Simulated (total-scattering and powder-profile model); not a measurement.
# Lines and peaks in the powder pattern of CoSi

CoSi (space group P2₁3, No. 198), with a = 4.438 Å. The scan is simulated, not measured: kinematic lines for X-rays of 0.4138 Å, an instrument's peak width, crystallites of 60 nm, a background and counting noise; each point is the mean of eight steps.

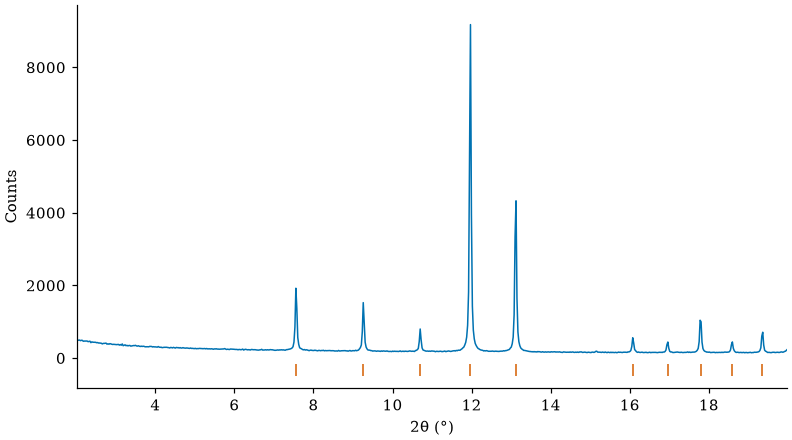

The ticks mark the lines that reach 0.4 % of the strongest; all ten that reach 3 % of the strongest form maxima of their own. The highest peak, at 11.97°, is (210) with d = 1.985 Å.
